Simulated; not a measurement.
**SnSe: geometry relaxation**

SnSe (Fm-3m, 2 atoms in the cell), computed with DFT LDA, scalar-relativistic, plane waves, PAW, no spin polarisation.

The structure derives from an entry of the Crystallography Open Database. It belongs to a series of runs on one base structure; here: relaxed again at 40 GPa on a finer mesh.

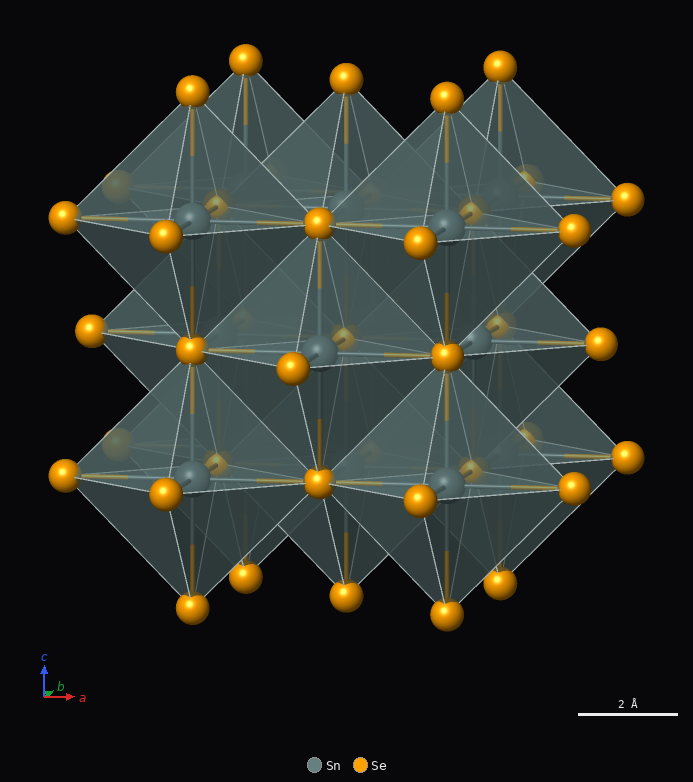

**Figure 1.** The starting structure (polyhedral view of the cell 4 times as large as that of the calculation, set on its symmetry axes, seen slightly off an axis; polyhedra are completed across the faces of the cell).

Key numbers:

- outcome: converged
- space group (tolerance 0.01 Å): Fm-3m (225)
- electrons treated: 30
- free energy: −11262.3071 eV
- Fermi energy: 16.103 eV
- gap on the k-point mesh: none (metallic)
- pressure: 40.00 GPa
- final volume: 36.84 Å³
- largest force (length of the vector) at the end: under 0.001 eV/Å
- final cell: a = 3.735 Å, b = 3.735 Å, c = 3.735 Å, α = 60.00°, β = 60.00°, γ = 60.00°
- hardware: 1 thread of Arm Neoverse V2, 24 GiB of memory available, shared host
- wall time: 9.9 s
- peak memory: 0.34 GiB

Notes:

The cell was relaxed to the target pressure of the input; what is minimised is then the enthalpy E + pV.

Input file:
```yaml
crystal:
  lattice:
    - [0.0, 2.639638145, 2.639638145]
    - [2.639638145, 0.0, 2.639638145]
    - [2.639638145, 2.639638145, 0.0]
  atoms:
    - { symbol: Sn, position: [0.0, 0.0, 0.0] }
    - { symbol: Se, position: [0.5, 0.5, 0.5] }
basis:
  ecutwfc: 420
kpoints:
  mp_grid: { grid: [12, 12, 12] }
hamiltonian:
  xc: lda
scf:
  occupations: { method: gaussian, width: 0.01 }
output:
  forces: true
  stress: true
  eigenvalues: true
relax:
  adjacent_minimum: "off"
  f_tol: 0.001
  max_steps: 60
  cell: { stress_tol: 0.02, p_target: 40.0 }
```

Launch command:
```bash
dft run input.yaml --threads 1 --pin off --max-ram 3072MiB --backend cpu --events-out ev --progress --plain --runs-dir out
```

Log:
```
Engine: dft, aarch64-unknown-linux-gnu
Pseudopotentials: kind: paw
Pseudopotential: Sn, paw, valence charge 14, recommended cutoff 420 eV (normal), Sn.paw
Pseudopotential: Se, paw, valence charge 16, recommended cutoff 420 eV (normal), Se.paw
Functional definition: SPW92
  exchange = slater_x
  correlation = pw_c
Crystal: 2 atoms, lattice volume = 36.784 Å³
Basis set: ecut = 420 eV, 725 PW (Γ)
Bands: 19, of which v1, the nominal top of the filled ones, is band 15 counted from 1 (14 counted from 0)
Symmetry: 48 space group operations
Space group: Fm-3m (ITA 225), of the structure as read, at distance tolerance 3.3e-5 Å
k-points: 72 of 1728
Non-local potential: Sn, projectors of the file, l = 0: 2, l = 1: 2, l = 2: 2, l = 3: 2
Non-local potential: Se, projectors of the file, l = 0: 2, l = 1: 2, l = 2: 3, l = 3: 1
PAW form: soft (Blöchl's): semilocal exchange-correlation on the pseudo side does not see the compensation charge
PAW frozen core: Sn, regenerated for the run's functional, and the local potential with it (the file was generated under x = pbe(κ = 0.804, μ = 0.2195149727645171), c = pbe(β = 0.06672455060314922))
PAW frozen core: Se, regenerated for the run's functional, and the local potential with it (the file was generated under x = pbe(κ = 0.804, μ = 0.2195149727645171), c = pbe(β = 0.06672455060314922))
PAW one-centre angular grid: Sn, 590 points (default); XC on 64 Gauss nodes
PAW one-centre angular grid: Se, 590 points (default); XC on 64 Gauss nodes
Initial density: superposition of atomic densities (neutral atoms: chi_scale 0, normalization atom), corrected by the library's trained network
Initial wavefunctions: pseudopotential atomic-orbital guess
Functional: x = slater, c = lda
SCF iter   1: F=—  HF=-11262.299618 eV  |F-HF|=—  |Δ(HF+E_count)|=         —  Δρ=8.21e-3  dr2=1.19e-2  ethr=1.77e-3  ⟨swp⟩=6.1  Hψ=7088  notcnv=0
preconditioner: auto → none  [insulator: Δε(μ)=0.073 eV  Ē_g=18.944 eV  σ=0.010 eV  W_gap=0.50  n_scr=14 (ndim 8)  ℏωp=27.4 eV  f_vac=0.000  D(μ)=1.57/eV (n_scr^D=14)  ε∞_Penn≈3.1]
SCF iter   2: F=—  HF=-11262.294422 eV  |F-HF|=—  |Δ(HF+E_count)|=   5.20e-3  Δρ=2.76e-3  dr2=1.31e-3  ethr=3.96e-5  ⟨swp⟩=2.8  Hψ=3027  notcnv=0  defer=1
SCF iter   3: F=—  HF=-11262.293977 eV  |F-HF|=—  |Δ(HF+E_count)|=   4.45e-4  Δρ=1.09e-3  dr2=2.06e-4  ethr=4.37e-6  ⟨swp⟩=2.0  Hψ=2734  notcnv=0  defer=1
SCF iter   4: F=—  HF=-11262.293901 eV  |F-HF|=—  |Δ(HF+E_count)|=   7.57e-5  Δρ=1.53e-4  dr2=2.99e-6  ethr=6.85e-7  ⟨swp⟩=3.0  Hψ=2692  notcnv=0  defer=1
SCF iter   5: F=—  HF=-11262.293900 eV  |F-HF|=—  |Δ(HF+E_count)|=   1.05e-6  Δρ=2.57e-5  dr2=1.18e-7  ethr=9.97e-9  ⟨swp⟩=1.1  Hψ=1371  notcnv=0  defer=1
SCF iter   6: F=-11262.293900 eV  HF=-11262.293900 eV  |F-HF|=3.28e-9  |Δ(HF+E_count)|=   2.28e-9  Δρ=1.80e-6  dr2=6.36e-10  ethr=3.33e-10  ⟨swp⟩=4.1  Hψ=4781  notcnv=0
SCF 1 converged in 6 iterations: F = -11262.293900 eV  dr2 = 6.36e-10
  greatest PAW one-centre occupation: 1.000 electrons in one spin orbital (limit 2), on the Se atom at site 1 (counted from 0), in its partial waves of l = 2
relax step   1: F+E_penalty+E_count = -11262.29390030 eV  Δ(F+E_penalty+E_count) = +0.000e0 eV  max|allowed force component| = 6.837e-30 eV/Å  Δτ_max = 0.0000 Å  P = +40.303 GPa  Ω = 36.784 Å³  (6 SCF iters, dr2 threshold 1.00e-7 eV, accepted)
Crystal: 2 atoms, lattice volume = 36.930 Å³
Initial density: handed on by an earlier stage of this run
Initial wavefunctions: those handed on with the density
iter 1 solved again at ethr=5.20e-8 eV; its pass at ethr=3.10e-3 eV (dr2=1.56e-5 eV) is discarded
SCF iter   1: F=—  HF=-11262.330063 eV  |F-HF|=—  |Δ(HF+E_count)|=         —  Δρ=1.54e-4  dr2=7.59e-6  ethr=5.20e-8  ⟨swp⟩=2.5  Hψ=7822  notcnv=0
preconditioner: auto → none  [insulator: Δε(μ)=0.076 eV  Ē_g=18.965 eV  σ=0.010 eV  W_gap=0.50  n_scr=14 (ndim 8)  ℏωp=27.3 eV  f_vac=0.000  D(μ)=1.57/eV (n_scr^D=14)  ε∞_Penn≈3.1]
SCF iter   2: F=—  HF=-11262.330062 eV  |F-HF|=—  |Δ(HF+E_count)|=   1.23e-6  Δρ=7.22e-5  dr2=1.39e-6  ethr=2.53e-8  ⟨swp⟩=2.3  Hψ=1637  notcnv=0
SCF iter   3: F=-11262.330061 eV  HF=-11262.330062 eV  |F-HF|=9.02e-8  |Δ(HF+E_count)|=   3.99e-9  Δρ=1.60e-5  dr2=1.09e-7  ethr=6.67e-10  ⟨swp⟩=2.6  Hψ=5290  notcnv=0
SCF 2 converged in 3 iterations: F = -11262.330061 eV  dr2 = 1.09e-7
relax step   2: F+E_penalty+E_count = -11262.33006149 eV  Δ(F+E_penalty+E_count) = -3.616e-2 eV  max|allowed force component| = 9.106e-31 eV/Å  Δτ_max = 0.0000 Å  P = +39.465 GPa  Ω = 36.930 Å³  energy of the carried Pulay correction = -7.893e-5 eV  (3 SCF iters, dr2 threshold 2.00e-7 eV, rejected (line search))
Crystal: 2 atoms, lattice volume = 36.837 Å³
iter 1 solved again at ethr=1.73e-8 eV; its pass at ethr=3.10e-3 eV (dr2=5.19e-6 eV) is discarded
SCF iter   1: F=—  HF=-11262.307033 eV  |F-HF|=—  |Δ(HF+E_count)|=         —  Δρ=8.84e-5  dr2=2.40e-6  ethr=1.73e-8  ⟨swp⟩=2.7  Hψ=7781  notcnv=0
preconditioner: auto → none  [insulator: Δε(μ)=0.078 eV  Ē_g=18.980 eV  σ=0.010 eV  W_gap=0.50  n_scr=14 (ndim 8)  ℏωp=27.4 eV  f_vac=0.000  D(μ)=1.57/eV (n_scr^D=14)  ε∞_Penn≈3.1]
SCF iter   2: F=—  HF=-11262.307032 eV  |F-HF|=—  |Δ(HF+E_count)|=   1.72e-6  Δρ=4.25e-5  dr2=4.82e-7  ethr=8.00e-9  ⟨swp⟩=2.0  Hψ=2415  notcnv=0
SCF iter   3: F=—  HF=-11262.307032 eV  |F-HF|=—  |Δ(HF+E_count)|=   3.74e-8  Δρ=6.48e-6  dr2=1.19e-8  ethr=1.61e-9  ⟨swp⟩=2.0  Hψ=2053  notcnv=0
SCF iter   4: F=—  HF=-11262.307032 eV  |F-HF|=—  |Δ(HF+E_count)|=   4.14e-9  Δρ=8.58e-7  dr2=2.56e-10  ethr=3.95e-11  ⟨swp⟩=2.0  Hψ=2452  notcnv=0
SCF iter   5: F=—  HF=-11262.307032 eV  |F-HF|=—  |Δ(HF+E_count)|=  3.64e-12  Δρ=3.88e-7  dr2=4.46e-11  ethr=1.00e-12  ⟨swp⟩=2.0  Hψ=2448  notcnv=0
SCF iter   6: F=-11262.307032 eV  HF=-11262.307032 eV  |F-HF|=3.64e-12  |Δ(HF+E_count)|=  1.46e-11  Δρ=5.29e-8  dr2=6.35e-13  ethr=1.00e-12  ⟨swp⟩=4.0  Hψ=6474  notcnv=0
SCF 3 converged in 6 iterations: F = -11262.307032 eV  dr2 = 6.35e-13
relax step   3: F+E_penalty+E_count = -11262.30703167 eV  Δ(F+E_penalty+E_count) = -1.313e-2 eV  max|allowed force component| = 4.339e-30 eV/Å  Δτ_max = 0.0000 Å  P = +39.999 GPa  Ω = 36.837 Å³  energy of the carried Pulay correction = -2.851e-5 eV  (6 SCF iters, accepted)
Initial wavefunctions: pseudopotential atomic-orbital guess (no wavefunctions were taken with the density)
iter 1 solved again at ethr=7.32e-8 eV; its pass at ethr=3.10e-3 eV (dr2=2.20e-5 eV) is discarded
SCF iter   1: F=—  HF=-11262.307054 eV  |F-HF|=—  |Δ(HF+E_count)|=         —  Δρ=1.62e-6  dr2=1.57e-10  ethr=7.32e-8  ⟨swp⟩=3.0  Hψ=10574  notcnv=0
eigensolver tolerance schedule: the retry pair's looser diagonalisation over-reported the residual by 140319.46 of it (diagonalisation noise at an unbounded share of the residual, at the tolerance the schedule requests for it); recorded, not acted on — ethr = c·dr2/N_el stays at c = 1.0e-1
SCF iter   2: F=—  HF=-11262.307055 eV  |F-HF|=—  |Δ(HF+E_count)|=   9.89e-7  Δρ=7.79e-7  dr2=4.28e-11  ethr=1.00e-12  ⟨swp⟩=3.2  Hψ=3250  notcnv=0
SCF iter   3: F=—  HF=-11262.307055 eV  |F-HF|=—  |Δ(HF+E_count)|=  1.82e-11  Δρ=2.67e-7  dr2=1.35e-11  ethr=1.00e-12  ⟨swp⟩=2.4  Hψ=2102  notcnv=0
SCF iter   4: F=-11262.307055 eV  HF=-11262.307055 eV  |F-HF|=0.00e0  |Δ(HF+E_count)|=  7.28e-12  Δρ=9.66e-8  dr2=2.30e-12  ethr=1.00e-12  ⟨swp⟩=4.6  Hψ=6278  notcnv=0
SCF 4 converged in 4 iterations: F = -11262.307055 eV  dr2 = 2.30e-12
relax step   4: F+E_penalty+E_count = -11262.30705510 eV  Δ(F+E_penalty+E_count) = -2.342e-5 eV  max|allowed force component| = 3.813e-30 eV/Å  Δτ_max = 0.0000 Å  P = +39.999 GPa  Ω = 36.837 Å³  stress off target by 8.63e-4 GPa  SCF on the basis re-selected at this cell (its energy is not comparable with the rows above)  (4 SCF iters)
```

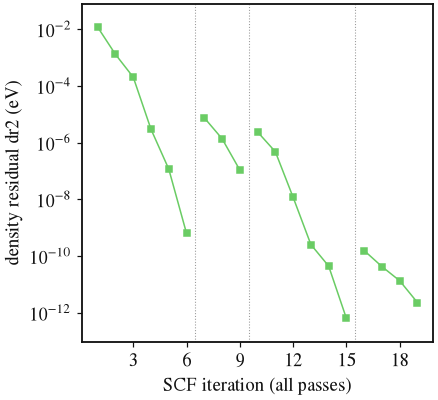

**Figure 2.** Convergence of the self-consistent field: density residual dr2 against the SCF iteration. The dotted lines part the SCF passes of the relaxation: geometry steps, rejected trials and re-solves on a re-selected basis. The passes take 6, 3, 6 and 4 iterations.

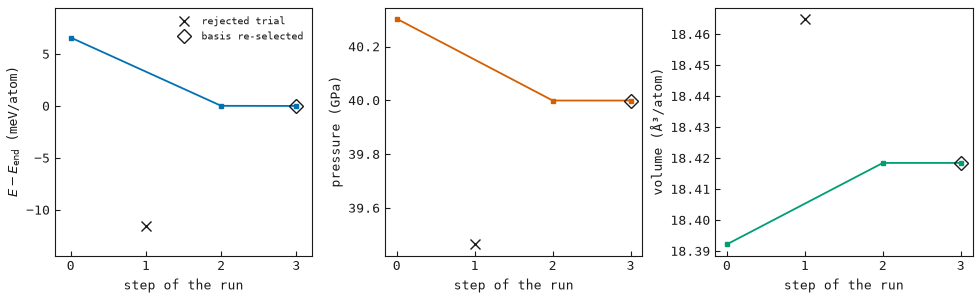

**Figure 3.** Progress of the relaxation, step by step (the first geometry is step 0 here and step 1 in the log). No atom moves by more than 0.005 Å relative to the cell. Cell: a = b = c 5.279 → 5.282 Å (0.0 %). Volume +0.1 %. The space group stays Fm-3m (No. 225). After 2 geometry steps the energy has fallen by 6.6 meV per atom. With the target pressure of 40 GPa, the enthalpy E + pV changes by next to nothing (0.0 meV per atom). All forces vanish by symmetry, so only the cell relaxes. The pressure goes from 40.30 to 40.00 GPa. The line search rejected the trial step at point 1 (counted from 0) and went back. A last SCF at the same geometry on a re-selected plane-wave basis shifts the energy by next to nothing (0.0 meV per atom).

```
basis re-selected at this cell: Δ(F+E_penalty+E_count) = -2.342e-5 eV, ΔP = -0.000 GPa vs the last step (what re-selecting the basis moved, of the pressure what is left beyond the Pulay correction that the steps carried, after the strain that the cell walked since its last selection, with what the two solves' SCF thresholds leave and, on support functions, any second-order correction that the steps lacked; it is no measure of the basis error at this ecutwfc). This SCF's stress stands 8.63e-4 GPa from its target on what of the cell is left free (relax.cell.stress_tol is 2.00e-2 GPa) and its largest allowed force component is 3.81e-30 eV/Å (relax.f_tol is 1.00e-3 eV/Å): within both
SCF converged after 4 iterations
Free energy (F): -11262.307055 eV
Harris-Foulkes:  -11262.307055 eV  (|F-HF|=0.00e0)
Internal energy: -11262.306977 eV  (E = F + TS)
E sigma→0 (E₀):  -11262.307016 eV
Entropy (-TS):   -0.000078 eV (-0.039 meV/atom)
Fermi energy:    16.103348 eV
--- Per-component energies (eV) ---
  E_band       = -310.695904
  E_kinetic    = 319.474040
  E_local      = -2666.181120  (includes V_loc(G=0)·N_el)
  E_nonlocal   = -616.486149
  E_hartree    = 1498.190435
  E_xc         = -489.883153
  E_vxc        = -206.141340  (∫ρ·V_xc dr)
  E_paw        = -5819.660206  (= ΣΔE_a)
  E_vpaw       = -137.741675  (= ΣTr[D̂ρ^β])
  E_aug_tail   = -0.000577  (compensation charges beyond the density's cutoff)
  E_ewald      = -3490.402507
  E_core_change = 2.642261  (= ΣΔE_core)
  E_smearing   = -0.000078  (= −TS)
  E_closure    = 0.000000  (closes the sum)
  Σ components = -11262.307055   (vs F -11262.307055, Δ=0.00e0)
--- Forces (eV/Å), atoms counted from 1 ---
  atom   1  Sn    -0.00000000     0.00000000     0.00000000
  atom   2  Se    -0.00000000     0.00000000     0.00000000
  max |Σ_I F_I| component: 2.31e-29 eV/Å
--- Stress (GPa, compression-positive) ---
       39.999137      -0.000000      -0.000000
       -0.000000      39.999137      -0.000000
       -0.000000      -0.000000      39.999137
  P = ⅓ Tr σ = 39.9991 GPa (399.991 kbar)
--- Band table (eV; the first three rows and the last of 72) ---
  k-point 0: bands = ["-33.3349", "-33.3349", "-33.3277", "-33.3277", "-33.3277", "-6.2126", "-6.2126", "-6.1835", "-6.1835", "-6.1835", "-1.6596", "12.2196", "12.2196", "12.2196", "12.2356", "21.0148", "21.0148", "21.0148", "21.4481"]
  k-point 1: bands = ["-33.3348", "-33.3348", "-33.3277", "-33.3277", "-33.3277", "-6.2152", "-6.2152", "-6.1834", "-6.1804", "-6.1804", "-1.5687", "10.6856", "12.2346", "12.2346", "13.6332", "20.1261", "20.5217", "20.5217", "21.4285"]
  k-point 2: bands = ["-33.3348", "-33.3348", "-33.3276", "-33.3276", "-33.3276", "-6.2236", "-6.2236", "-6.1832", "-6.1704", "-6.1704", "-1.3013", "9.1171", "12.2837", "12.2837", "14.7274", "19.1995", "19.3357", "19.3357", "21.4924"]
  k-point 71: bands = ["-33.3349", "-33.3343", "-33.3273", "-33.3273", "-33.3265", "-6.3704", "-6.2188", "-6.1628", "-6.1628", "-6.0978", "1.3915", "7.0122", "8.1398", "8.1398", "15.1951", "17.4387", "20.5670", "20.5670", "25.1223"]
--- Relaxed structure (3 steps of the walk, 2 accepted, 1 SCFs on fresh bases) ---
  F+E_penalty+E_count = -11262.30705510 eV   max|allowed force component| = 3.813e-30 eV/Å   (the final SCF, on the basis selected at the relaxed cell)
  cell:  # Å, volume = 36.8369 Å³
    - [-8.662132455922502e-34, 2.6408936509691845, 2.6408936509691845]
    - [2.6408936509691845, -3.311991821382133e-34, 2.6408936509691845]
    - [2.6408936509691845, 2.6408936509691845, -7.643058049343389e-35]
  atoms:
    - { symbol: Sn, position: [-2.00889852833329e-48, 1.1448561505555307e-48, 1.6200794583332984e-48] }
    - { symbol: Se, position: [0.49999999999999994, 0.49999999999999994, 0.49999999999999994] }
```

Trajectory as extended XYZ (Å, eV, eV/Å), 4 frames, from step=1 to step=4:
```
2
Lattice="0.0000 2.6396 2.6396 2.6396 0.0000 2.6396 2.6396 2.6396 0.0000" Properties=species:S:1:pos:R:3:forces:R:3 step=1 energy=-11262.29390 pressure_GPa=40.30
Sn    0.0000    0.0000    0.0000    0.0000   0.0000   0.0000
Se    2.6396    2.6396    2.6396    0.0000   0.0000   0.0000
2
Lattice="0.0000 2.6431 2.6431 2.6431 0.0000 2.6431 2.6431 2.6431 0.0000" Properties=species:S:1:pos:R:3:forces:R:3 step=2 energy=-11262.33006 pressure_GPa=39.46 accepted=F
Sn    0.0000    0.0000    0.0000    0.0000   0.0000   0.0000
Se    2.6431    2.6431    2.6431    0.0000   0.0000   0.0000
2
Lattice="0.0000 2.6409 2.6409 2.6409 0.0000 2.6409 2.6409 2.6409 0.0000" Properties=species:S:1:pos:R:3:forces:R:3 step=3 energy=-11262.30703 pressure_GPa=40.00
Sn    0.0000    0.0000    0.0000    0.0000   0.0000   0.0000
Se    2.6409    2.6409    2.6409    0.0000   0.0000   0.0000
2
Lattice="0.0000 2.6409 2.6409 2.6409 0.0000 2.6409 2.6409 2.6409 0.0000" Properties=species:S:1:pos:R:3:forces:R:3 step=4 energy=-11262.30705 pressure_GPa=40.00
Sn    0.0000    0.0000    0.0000    0.0000   0.0000   0.0000
Se    2.6409    2.6409    2.6409    0.0000   0.0000   0.0000
```
